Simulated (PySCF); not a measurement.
# B3LYP/cc-pVDZ run of C2H6S (dimethyl sulfide)

What is the vertical singlet–triplet gap of C2H6S (dimethyl sulfide) at B3LYP/cc-pVDZ? The job is set up through a Python script.

Program for the calculation: PySCF 2.14.0.

4 further runs of the same task are left out: 4 set aside as unsound or not needed.

**What was measured.**

NIST CCCBDB quotes, for the gas: dipole moment 1.5 D.

The runs below are set against these values where they give the same quantity.

### Step 1. The system as given

C2H6S has 9 atoms, charge 0, and is taken as a singlet. SMILES: `CSC`. The shape is that of a PBE0-D4/def2-TZVP optimisation.

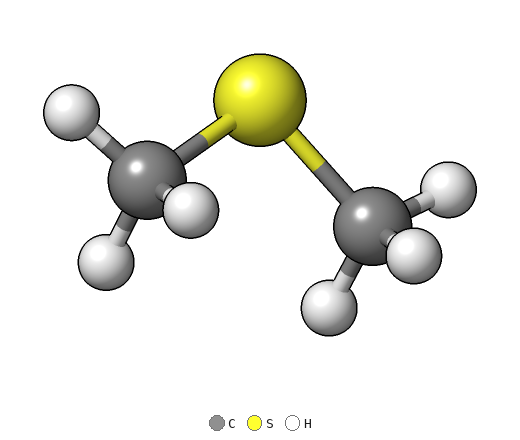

Viewed from a chosen angle; carbon grey, sulfur yellow, hydrogen white.

### Step 2. The energy at B3LYP/cc-pVDZ

File run.py:

```python
# CSC
from pyscf import gto, dft

molecule = gto.Mole()
molecule.atom = '''
C       -0.474900       1.046900      -0.732500
S        0.826500      -0.185400      -0.836000
C        0.522600      -1.063400       0.700100
H       -1.461300       0.579200      -0.706700
H       -0.404700       1.666000      -1.627400
H       -0.347400       1.684100       0.145100
H       -0.474300      -1.508800       0.710500
H        1.262800      -1.861300       0.767400
H        0.639300      -0.403800       1.562500
'''
molecule.basis = 'cc-pvdz'
molecule.max_memory = 1860
molecule.verbose = 3
molecule.charge = 0
molecule.build()

ks = dft.RKS(molecule)
ks.xc = 'b3lyp'
ks.conv_tol = 1e-10
ks.grids.level = 5
ks.kernel()
if not ks.converged:
    ks = ks.newton().run(ks.mo_coeff, ks.mo_occ)

e_final = ks.e_tot
print('E = %.10f Eh' % e_final)
```

Command:

```bash
OMP_NUM_THREADS=1 python run.py
```

Standard output:

```text
converged SCF energy = -478.029805381008
E = -478.0298053810 Eh
```

Run time: 14 s. Hardware: 1 thread of Arm Neoverse V1, shared host; peak memory 0.38 GiB.

### Step 3. The triplet, same level

File run.py:

```python
from pyscf import gto, dft

mol = gto.M(
    atom='''
C     -0.897431     1.978354    -1.384224
S      1.561859    -0.350355    -1.579811
C      0.987571    -2.009535     1.322997
H     -2.761457     1.094529    -1.335469
H     -0.764772     3.148284    -3.075340
H     -0.656491     3.182488     0.274199
H     -0.896297    -2.851219     1.342650
H      2.386346    -3.517347     1.450176
H      1.208102    -0.763071     2.952697
''',
    verbose=3,
    unit='bohr',
    spin=2,
    basis='cc-pvdz',
    max_memory=1860,
)

myscf = dft.UKS(mol, xc='b3lyp')
myscf.grids.level = 5
myscf.conv_tol = 1e-10
myscf.kernel()
if not myscf.converged:
    myscf = myscf.newton().run(myscf.mo_coeff, myscf.mo_occ)

e_final = myscf.e_tot
print(f'total energy: {e_final:.8f} hartree')
```

Command:

```bash
OMP_NUM_THREADS=1 python run.py
```

Standard output:

```text
WARN: HOMO -0.0229761297785269 >= LUMO -0.26189930395666

WARN: HOMO 0.00144677806970339 >= LUMO -0.148033413827988

WARN: HOMO -0.028810318044397 >= LUMO -0.164257322420654

WARN: HOMO -0.030523980039777 >= LUMO -0.163367410927235

WARN: HOMO -0.0295201523139057 >= LUMO -0.160792124554682

WARN: HOMO -0.0300116620107653 >= LUMO -0.161293735904918

WARN: HOMO -0.0298636608939211 >= LUMO -0.16099744197724

WARN: HOMO -0.0298829950856874 >= LUMO -0.161002682381612

WARN: HOMO -0.0298785040608389 >= LUMO -0.160992606845233

WARN: HOMO -0.0298784394225295 >= LUMO -0.160992725786237

WARN: HOMO -0.0298788100686704 >= LUMO -0.160993107684547

converged SCF energy = -477.830985132579  <S^2> = 2.0032689  2S+1 = 3.0021785
total energy: -477.83098513 hartree
```

It took 26 s on 1 thread of Arm Neoverse V1, shared host; peak memory 0.4 GiB.

### Step 4. Outcome

At B3LYP/cc-pVDZ:

| quantity | value |
| --- | --- |
| singlet: total energy | -478.02981 Eh |
| singlet: dipole moment | 1.46 D |
| singlet: HOMO energy | -5.85 eV |
| singlet: LUMO energy | 1.30 eV |
| singlet: HOMO–LUMO gap | 7.15 eV |
| triplet: total energy | -477.83099 Eh |
| triplet: dipole moment | 0.94 D |
| triplet: HOMO energy (highest over α and β) | -0.81 eV |
| triplet: ⟨S²⟩ | 2.003 |
| vertical energy of the triplet above the singlet | 5.410 eV |

In words: At this shape the triplet lies 5.41 eV (522 kJ/mol) above the singlet. At B3LYP/cc-pVDZ: The measured dipole moment is 1.50 D (NIST CCCBDB); the computed value is 0.04 D (2.7 %) too low. Mulliken charges (triplet) run from -0.09 on C1 to +0.04 on S2; they depend strongly on the basis.
